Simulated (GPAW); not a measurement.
# X-ray absorption near the Mg K edge of LiMg with and without a core hole

LiMg (space group P6̄m2, No. 187); a = 3.108 Å and c = 5.025 Å. The absorbing Mg atom has six Li at 3.09 Å and six Mg at 3.11 Å as nearest neighbours. GPAW gave the spectrum, with LDA and dipole transitions into the empty bands. The lines are broadened by a Gaussian of 0.9 eV full width that widens to 3.5 eV at 25 eV.

Both curves are for the same site and scaled to the same mean over the first 20 eV, so a change of the whole doesn't show. Each counts energy from its own Fermi level.

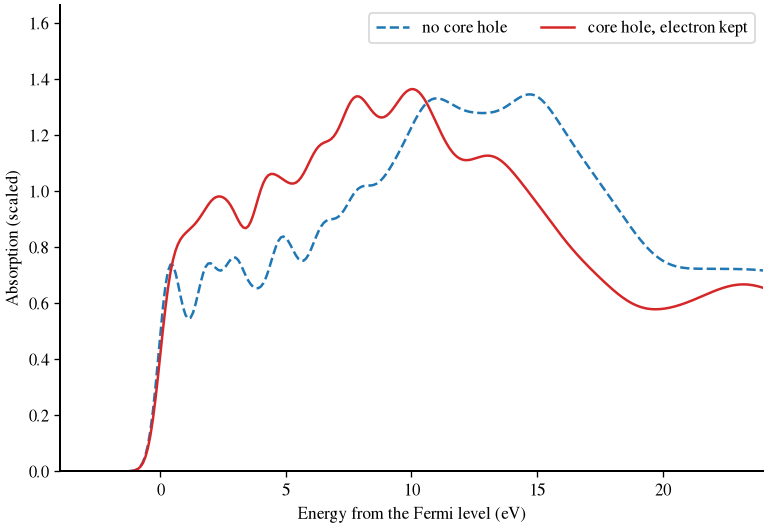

With the hole, the first 6 eV of the scaled curve hold 31 % more weight than without it. Point by point the curves differ by up to 29 % of the greatest height. A core hole attracts the excited electron and pulls the empty states of its atom down. The holes repeat every 7.4 Å, close enough that they may still act on each other. The structure is taken as given: this run doesn't tell whether it is the form that the compound takes at room conditions.

Values given without a source come from calculations.

Wall times of the underlying runs (GPAW, LDA, LiMg, cutoff 500 eV), all on 4 MPI ranks of Arm Neoverse V2, shared host:

| run | atoms | k-mesh | spectrum's k-mesh | empty bands | core hole | wall time |
| --- | --- | --- | --- | --- | --- | --- |
| SCF | 2 | 9×9×5 | – | – | – | 3.5 s |
| core-level spectrum | 2 | 13×13×7 | 11×11×6 | 28 | – | 47 s |
| core-level spectrum | 16 | 4×4×4 | 5×5×5 | 202 | XCH | 11 min |
